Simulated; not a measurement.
**Nb (Im-3m) as a conductor: channels at the Fermi level**

Aim: how many channels does Nb (Im-3m) offer at the Fermi level, and how does that depend on direction?

Method: plane-wave DFT, r2SCAN, PAW files; ballistic transport by layer matching (Landauer), zero bias.

### 1. The structure

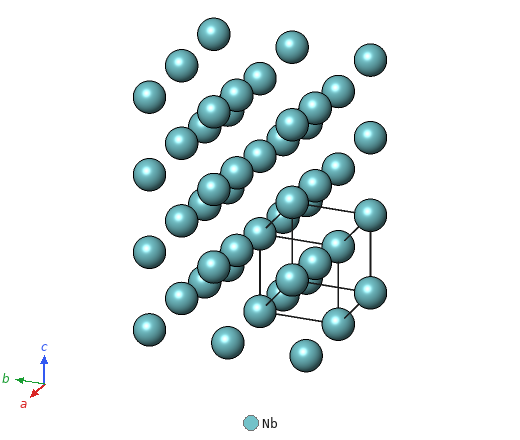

The cell as given, from a free direction (niobium teal). 2×2×3 cells are drawn. This picture shows the conventional cell, with its axes. Some periodic images of atoms are drawn too.

Structure file:

```cif
data_structure
_symmetry_space_group_name_H-M 'Im-3m'
_symmetry_Int_Tables_number 229
_cell_length_a 3.3279
_cell_length_b 3.3279
_cell_length_c 3.3279
_cell_angle_alpha 90.000
_cell_angle_beta 90.000
_cell_angle_gamma 90.000
_cell_volume 36.86
loop_
_atom_site_label
_atom_site_type_symbol
_atom_site_symmetry_multiplicity
_atom_site_Wyckoff_symbol
_atom_site_fract_x
_atom_site_fract_y
_atom_site_fract_z
_atom_site_occupancy
Nb1 Nb 2 a 0.00000 0.00000 0.00000 1
```

### 2. The bulk crystal

A single point of the primitive cell comes first: the pressure and the density of states show where the cell and the Fermi level stand, and the states by energy give velocity sums over the whole Fermi surface.

Contents of input.yaml:

```yaml
crystal:
  lattice:
    - [-1.66395, 1.66395, 1.66395]
    - [1.66395, -1.66395, 1.66395]
    - [1.66395, 1.66395, -1.66395]
  atoms:
    - { symbol: Nb, position: [0.0, 0.0, 0.0] }
hamiltonian:
  xc: r2scan
scf:
  occupations: { method: fermi_dirac, width: 0.1 }
kpoints:
  mp_grid: { grid: [17, 17, 17] }
output:
  states_by_energy: { minimum_broadening: 0.025 }
  dos: { projected: false, e_range: [-8, 6], de: 0.05 }
  forces: true
  stress: true
  write_potential: true
  write_density: true
  volumetric_format: npy
  elf: true
```

Launch:

```
$ dft run input.yaml --threads 2 --pin off --max-ram 4096MiB --backend cpu --events-out ev --progress --plain --runs-dir out
```

Numbers of over 12 decimals in the logs are rounded to 6 here.

Log:

```text
Engine: dft, x86_64-unknown-linux-gnu
Pseudopotentials: kind: paw
Pseudopotential: Nb, paw, valence charge 13, recommended cutoff 500 eV (meta_gga), Nb.paw
Functional definition: r2SCAN
  parameter k0 = 0.174
  parameter k1 = 0.065
  parameter a1 = 4.9479
  exchange = r2scan_x(k0 = k0, k1 = k1, a1 = a1)
  correlation = r2scan_c
Crystal: 1 atoms, lattice volume = 18.428 Å³
Basis set: ecut = 500 eV, 459 PW (Γ), exchange–correlation on 96×96×96 points (64 copies of the dense FFT grid, shifted against one another)
Bands: 11, of which v1, the nominal top of the filled ones, is band 7 counted from 1 (6 counted from 0)
Symmetry: 48 space group operations
Space group: Im-3m (ITA 229), of the structure as read, at distance tolerance 2.6e-5 Å
k-points: 165 of 4913
Non-local potential: Nb, projectors of the file, l = 0: 3, l = 1: 2, l = 2: 2, l = 3: 1
PAW form: soft (Blöchl's): semilocal exchange-correlation on the pseudo side does not see the compensation charge
PAW frozen core: Nb, regenerated for the run's functional (the file was generated under x = pbe(κ = 0.804, μ = 0.219515), c = pbe(β = 0.066725))
PAW one-centre angular grid: Nb, 590 points (default); XC on 160 Gauss nodes
Initial density: superposition of atomic densities (neutral atoms: chi_scale 0, normalization atom), corrected by the library's trained network
Initial wavefunctions: pseudopotential atomic-orbital guess
Functional: x = r2scan, c = r2scan; τ floored in thin density (d = 2e-4 eV/Å³)
SCF iter   1: F=—  HF=-4563.651134 eV  |F-HF|=—  |Δ(HF+E_count)|=         —  Δρ=1.01e-2  dr2=1.55e-2  dr2_τ=9.58e-3  ethr=1.77e-3  ⟨swp⟩=5.1  Hψ=11100  notcnv=0
preconditioner: auto → none  [metal: Δε(μ)=0.011 eV  Ē_g=7.891 eV  σ=0.100 eV  W_gap=0.03  n_scr=0 (ndim 8)  ℏωp=19.3 eV  f_vac=0.000  D(μ)=1.48/eV (n_scr^D=18)]
SCF iter   2: F=—  HF=-4563.647897 eV  |F-HF|=—  |Δ(HF+E_count)|=   3.24e-3  Δρ=3.32e-3  dr2=5.85e-4  dr2_τ=6.13e-4  ethr=1.19e-4  ⟨swp⟩=2.9  Hψ=4428  notcnv=0
SCF iter   3: F=—  HF=-4563.648207 eV  |F-HF|=—  |Δ(HF+E_count)|=   3.11e-4  Δρ=1.35e-3  dr2=8.90e-5  dr2_τ=1.95e-5  ethr=4.50e-6  ⟨swp⟩=1.8  Hψ=2362  notcnv=0
SCF iter   4: F=—  HF=-4563.648291 eV  |F-HF|=—  |Δ(HF+E_count)|=   8.32e-5  Δρ=7.39e-5  dr2=5.13e-7  dr2_τ=4.84e-8  ethr=6.85e-7  ⟨swp⟩=2.8  Hψ=2712  notcnv=0
iter 5 did not close the SCF: its close was put off for the readings that it lacked (scf_convergence_deferred on its scf_iter line)
SCF iter   5: F=-4563.648291 eV  HF=-4563.648291 eV  |F-HF|=7.04e-9  |Δ(HF+E_count)|=   2.74e-7  Δρ=2.38e-5  dr2=5.34e-8  dr2_τ=3.16e-8  ethr=3.94e-9  ⟨swp⟩=2.0  Hψ=2882  notcnv=0
SCF iter   6: F=-4563.648291 eV  HF=-4563.648291 eV  |F-HF|=8.60e-10  |Δ(HF+E_count)|=   3.93e-9  Δρ=5.47e-6  dr2=2.84e-9  dr2_τ=2.87e-10  ethr=4.11e-10  ⟨swp⟩=5.2  Hψ=9584  notcnv=0
SCF 1 converged in 6 iterations: F = -4563.648291 eV  dr2 = 2.84e-9
  greatest PAW one-centre occupation: 1.000 electrons in one spin orbital (limit 2), on the Nb atom at site 0 (counted from 0), in its partial waves of l = 0
NSCF: frozen V_eff on 8 k-points
SCF converged after 6 iterations
Free energy (F): -4563.648291 eV
Harris-Foulkes:  -4563.648291 eV  (|F-HF|=8.60e-10)
Internal energy: -4563.599701 eV  (E = F + TS)
E sigma→0 (E₀):  -4563.623996 eV
Entropy (-TS):   -0.048590 eV (-48.590 meV/atom)
Fermi energy:    17.278889 eV
--- Per-component energies (eV) ---
  E_band       = -84.525762
  E_kinetic    = 393.305146
  E_local      = -704.251552  (includes V_loc(G=0)·N_el)
  E_nonlocal   = 119.384406
  E_hartree    = 218.339995
  E_xc         = -169.411239
  E_vxc        = -236.390695  (∫ρ·V_xc dr)
  E_paw        = -3090.172076  (= ΣΔE_a)
  E_vpaw       = -108.155776  (= ΣTr[D̂ρ^β])
  E_aug_tail   = 0.000004  (compensation charges beyond the density's cutoff)
  E_vtau       = 14.901657  (kinetic-family band-sum trace: ∫τ·v_τ [+ j·A + Jᵃ·Aᵃ] dr)
  E_ewald      = -1330.601953
  E_core_change = -0.192431  (= ΣΔE_core)
  E_smearing   = -0.048590  (= −TS)
  E_closure    = 0.000000  (closes the sum)
  Σ components = -4563.648291   (vs F -4563.648291, Δ=0.00e0)
--- Forces (eV/Å), atoms counted from 1 ---
  atom   1  Nb    -0.00000000     0.00000000    -0.00000000
  max |Σ_I F_I| component: 1.64e-32 eV/Å
--- Stress (GPa, compression-positive) ---
       -3.571689       0.000000      -0.000000
       -0.000000      -3.571689      -0.000000
        0.000000      -0.000000      -3.571689
  P = ⅓ Tr σ = -3.5717 GPa (-35.717 kbar)
--- Band table (eV; the first three rows and the last of 165) ---
  k-point 0: bands = [... 3 lower, -13.4972, 11.0391, 17.7162, 17.7162, 17.7162, 20.7633, 20.7633, 31.9591]
  k-point 1: bands = [... 3 lower, -13.4975, 11.1855, 17.6247, 17.6931, 17.8544, 20.6212, 20.7626, 32.0777]
  k-point 2: bands = [... 3 lower, -13.4987, 11.6038, 17.3744, 17.5955, 18.2632, 20.3281, 20.7687, 32.3578]
  k-point 164: bands = [... 3 lower, -14.4073, 13.5566, 13.5783, 22.6859, 22.6859, 22.9048, 26.3824, 26.9428]
```

Run time: 52 s. Hardware: 2 threads of AMD EPYC 9R45, shared host; peak memory 0.94 GiB; 100 s of CPU time.

The column dr2 measures how far the density is from self-consistency, as an energy; F and HF (Harris–Foulkes) agree once it is small.

Numbers from this step:

```
free energy             : -4563.6483 eV
energy at zero smearing : -4563.6240 eV
Fermi energy            : 17.28 eV
pressure                : -3.572 GPa
```

The density of states has structure finer than the step of the table below, so its rows give means over 0.5 eV, whole bins alone (the curve runs from -8 to 4 eV). Peaks (eV: height): -2.75: 1.48, -1.40: 2.74, -0.25: 2.47, 3.50: 1.54.

Cut short of the highest computed levels, where the bands run out. The density of states by energy, zero at the Fermi level; means over each step:

```
energy (eV)  density of states (states/eV a cell)
       -6.5                                     0
       -6.0                                0.0267
       -5.5                                0.0621
       -5.0                                0.0937
       -4.5                                 0.135
       -4.0                                 0.220
       -3.5                                 0.881
       -3.0                                  1.17
       -2.5                                  1.36
       -2.0                                 0.548
       -1.5                                  1.84
       -1.0                                  1.30
       -0.5                                  1.43
        0.0                                  1.63
        0.5                                 0.639
        1.0                                 0.417
        1.5                                 0.468
        2.0                                 0.786
        2.5                                 0.984
        3.0                                  1.27
        3.5                                  1.35
```

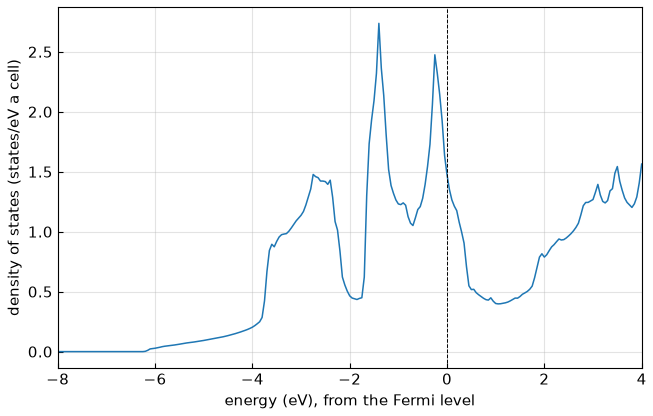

Density of states against energy.

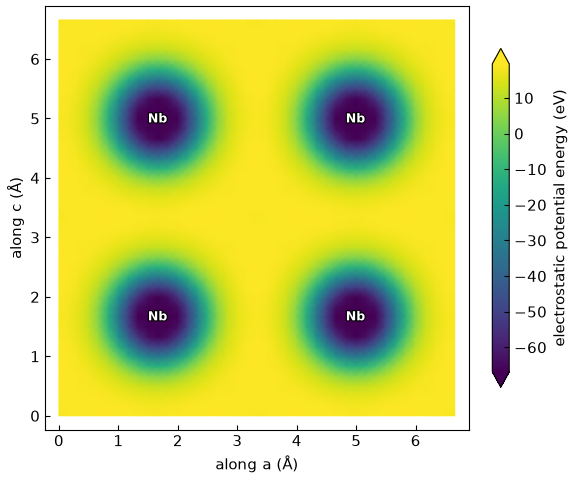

Electrostatic potential energy in the ac plane of the conventional cell at fractional y = 0.000, with atoms of Nb within 0.2 Å of it. With pseudopotentials it is smooth inside the atoms' cores, unlike the true potential. The map starts off the cell's origin, so that atoms lie inside it.

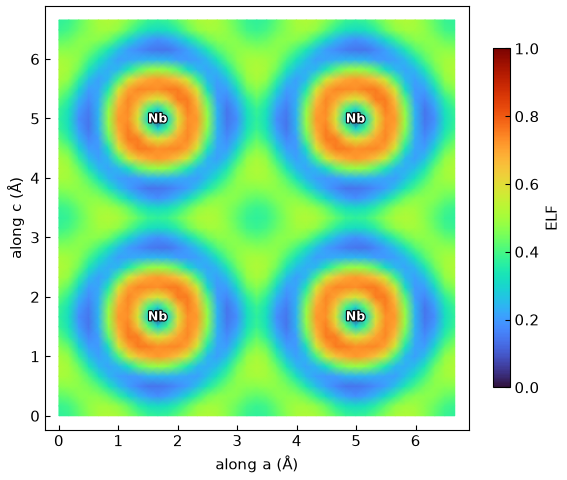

ELF in the ac plane of the conventional cell at fractional y = 0.000, with atoms of Nb within 0.2 Å of it. It is the smooth field of the valence electrons, not physical close to the nuclei. The map starts off the cell's origin, so that atoms lie inside it.

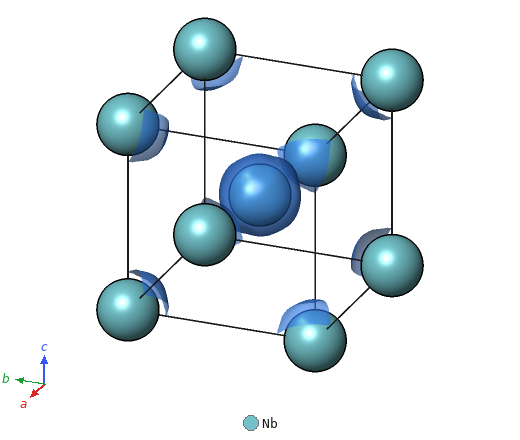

Surface of ELF = 0.71.

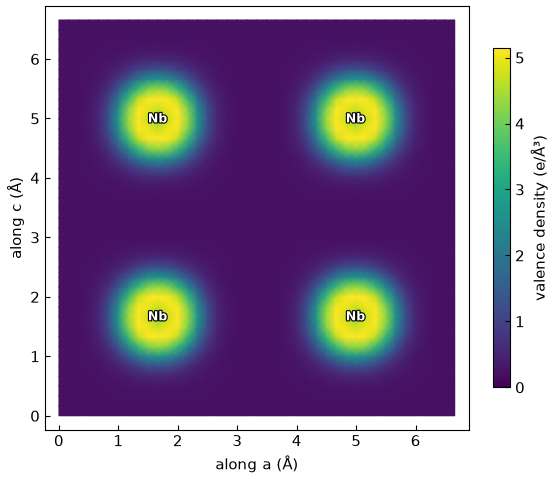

Valence density in the ac plane of the conventional cell at fractional y = 0.000, with atoms of Nb within 0.2 Å of it. It is the smooth field of the valence electrons, not physical close to the nuclei. The map starts off the cell's origin, so that atoms lie inside it.

The pressure of -3.6 GPa shows that this functional would shrink the cell, by an amount that the stiffness sets; the lattice is kept as given.

### 3. Current along the normal of (100)

System of this step: Nb. The structure is cubic, space group Im-3m (No. 229). The conventional cell has a = 3.328 Å, b = 3.328 Å, c = 3.328 Å, α = 90.00°, β = 90.00°, γ = 90.00°. Nearest to Nb lie 8 Nb at 2.88 Å. built on the (1 0 0) plane.

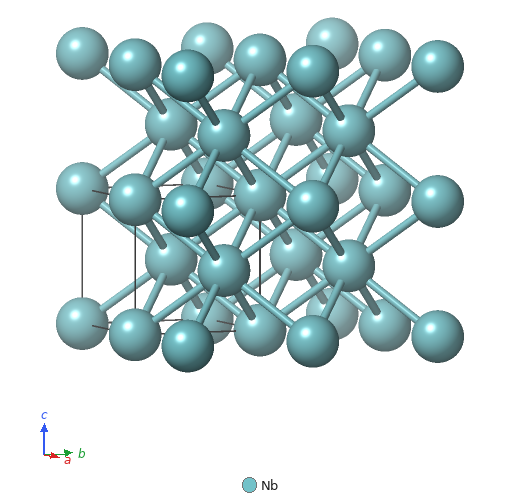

The cell of this step (niobium teal). 2×2×2 cells are drawn. Some periodic images of atoms are drawn too.

Contents of input.yaml:

```yaml
crystal:
  lattice:
    - [3.3279, 0.0, 0.0]
    - [0.0, 3.3279, 0.0]
    - [0.0, 0.0, 3.3279]
  atoms:
    - { symbol: Nb, position: [0.0, 0.0, 0.0] }
    - { symbol: Nb, position: [0.5, 0.5, 0.5] }
hamiltonian:
  xc: r2scan
scf:
  occupations: { method: fermi_dirac, width: 0.1 }
kpoints:
  mp_grid: { grid: [12, 12, 12] }
output:
  transmission:
    leads: [[0, 0]]
    kmesh: [26, 26]
    e_range: [-0.27, 0.27]
    de: 0.036
```

Log:

```text
[...]
Crystal: 2 atoms, lattice volume = 36.856 Å³
Basis set: ecut = 500 eV, 925 PW (Γ), exchange–correlation on 100×100×100 points (64 copies of the dense FFT grid, shifted against one another)
Bands: 17, of which v1, the nominal top of the filled ones, is band 13 counted from 1 (12 counted from 0)
Symmetry: 96 space group operations
[...]
k-points: 84 of 1728
[...]
SCF iter   1: F=—  HF=-9127.303569 eV  |F-HF|=—  |Δ(HF+E_count)|=         —  Δρ=1.01e-2  dr2=3.14e-2  dr2_τ=1.93e-2  ethr=1.77e-3  ⟨swp⟩=5.1  Hψ=6534  notcnv=0
[...]
SCF iter   6: F=-9127.297913 eV  HF=-9127.297913 eV  |F-HF|=1.11e-10  |Δ(HF+E_count)|=   7.39e-9  Δρ=1.61e-6  dr2=7.26e-10  dr2_τ=1.11e-11  ethr=2.22e-10  ⟨swp⟩=1.0  Hψ=4127  notcnv=0
SCF 1 converged in 6 iterations: F = -9127.297913 eV  dr2 = 7.26e-10
[...]
transmission: 55 of 525 steps passed
transmission: 105 of 525 steps passed
[...]
transmission: 525 of 525 steps passed
SCF converged after 6 iterations
Free energy (F): -9127.297913 eV
[...]
Internal energy: -9127.204212 eV  (E = F + TS)
E sigma→0 (E₀):  -9127.251062 eV
Entropy (-TS):   -0.093701 eV (-46.850 meV/atom)
Fermi energy:    17.287412 eV
[...]
--- Band table (eV; the first three rows and the last of 84) ---
  k-point 0: bands = [... 9 lower, 13.5163, 13.5163, 17.7159, 17.7159, 17.7159, 20.7626, 20.7626, 22.9712]
  k-point 1: bands = [... 9 lower, 13.5964, 13.6388, 17.6973, 17.6973, 17.7813, 20.5363, 20.8374, 22.4429]
  k-point 2: bands = [... 9 lower, 13.8357, 13.9762, 17.6601, 17.6601, 17.9761, 19.9251, 21.0502, 21.4328]
  k-point 83: bands = [... 9 lower, 16.0958, 16.0958, 16.0958, 16.0958, 16.0958, 21.6106, 21.6106, 21.6106]
--- Transmission ---
  basis      : 113 plane waves across, 5 finite elements along
  points     : 105, standing for a mesh of 26 x 26
  filling    : by the input's occupations and mesh, since the crystals that have channels conduct as metals do. If one of these is a semiconductor, that mesh has misplaced its level
  energies   : 16 from -0.270000 to 0.270000 eV about the Fermi level, 0.036000 eV apart; the leads are filled to 0.000000 eV, and channels, transmission and decay are at 0.018000 eV
  crystal 0  : Nb2, at the sites [0, 0], period 3.3279 Å: whole cells are its period
    offset         : up to 0.0000 Å between an atom of the period and one for which it stands
    filled         : 24.0 meV over the level at which it is neutral
    channels       : 2.625740e0 a spin
    conductance    : 1.8575e15 S/m² at 300 K; may be off by some 0.0 % by where its bands' edges are placed, 2.8 % from the k-mesh, 2.3 % from the distance to neutral
```

Wall time 82 s (2 threads); peak memory 0.45 GiB.

This step gave:

```
free energy                                : -9127.2979 eV
energy at zero smearing                    : -9127.2511 eV
Fermi energy                               : 17.29 eV
cell area                                  : 11.07 Å²
ballistic conductance of the lead          : 1.86e15 S/m²
estimated errors of the lead's conductance : 0, 2.8, 2.3 % (band edges, k-mesh, distance from neutral)
lead conductance per cell                  : 2.655 G₀
```

Per spin. The open channels, zone mean, lead by energy, zero at the Fermi level:

```
energy (eV)  open channels, zone mean, lead
     -0.270                            3.34
     -0.234                            3.16
     -0.198                            3.09
     -0.162                            3.08
     -0.126                            2.96
     -0.090                            2.84
     -0.054                            2.78
     -0.018                            2.68
      0.018                            2.63
      0.054                            2.54
      0.090                            2.40
      0.126                            2.38
      0.162                            2.28
      0.198                            2.21
      0.234                            2.13
      0.270                            2.09
```

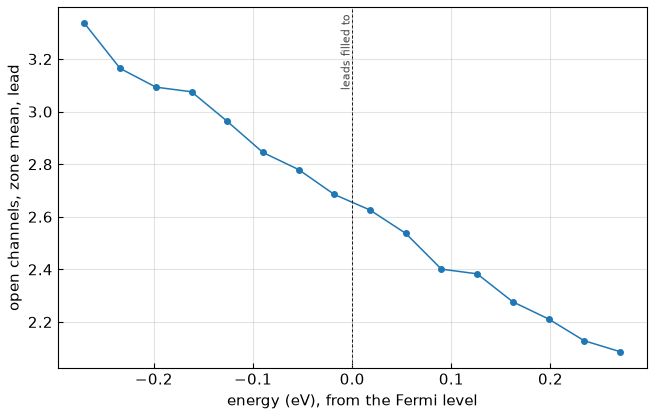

Open channels, zone mean, lead against energy.

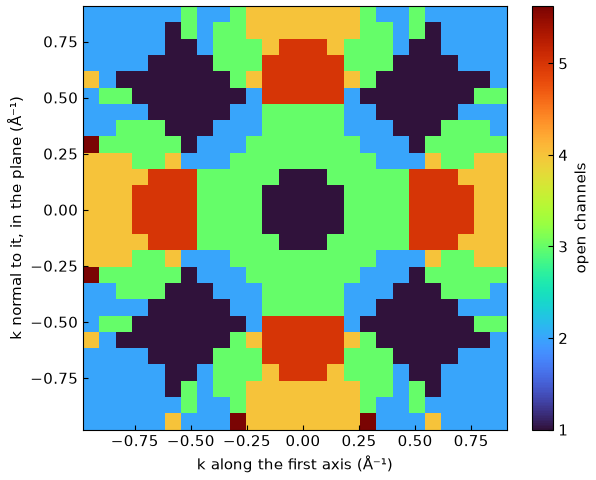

Open channels over k1 and k2. At -0.0180 eV from the Fermi level (the log's summary may quote the solved energy on the other side of it).

K parallel (0, 0); listed up to 1.5 Å⁻¹. Table of Im kz of the slowest decaying states by energy, zero at the Fermi level:

```
energy (eV)  decay 1 (Å⁻¹)  decay 2 (Å⁻¹)  decay 3 (Å⁻¹)  decay 4 (Å⁻¹)
     -0.270          0.379          0.509          0.511          0.982
     -0.234          0.381          0.496          0.500          0.978
     -0.198          0.382          0.482          0.488          0.973
     -0.162          0.384          0.468          0.476          0.969
     -0.126          0.386          0.454          0.463          0.965
     -0.090          0.387          0.439           0.45          0.960
     -0.054          0.389          0.424          0.436          0.956
     -0.018          0.390          0.408          0.421          0.951
      0.018          0.391          0.392          0.405          0.947
      0.054          0.374          0.388          0.393          0.942
      0.090          0.356          0.370          0.395          0.938
      0.126          0.336          0.349          0.396          0.933
      0.162          0.316          0.327          0.397          0.929
      0.198          0.294          0.302          0.398          0.924
      0.234          0.270          0.272          0.400          0.920
      0.270          0.236          0.244          0.401          0.915
```

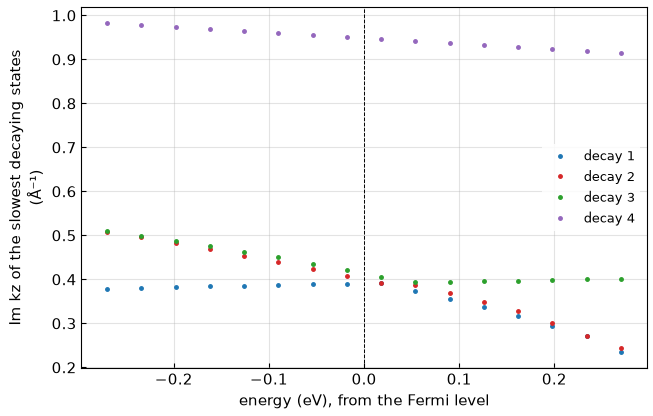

Im kz of the slowest decaying states, plotted against energy.

The program's largest error estimate for it is 2.8 %, from the k-mesh.

By hand: G/A = G0 N/A = 7.748×10⁻⁵ S × 2.655 / 11.07×10⁻²⁰ m² = 1.86×10¹⁵ S/m², with N the thermal mean of the channels per spin.

[end of part 1 of 3]

[Logs are printed without paths, hosts, clocks, repeated set-up lines and the standing remarks that a program may print on its own settings, such as how far it seeks lower states.]

[Hosts, paths, dates, database ids (printed as entryN), source tags and the programs' standing remarks are cut or masked in the printed files.]
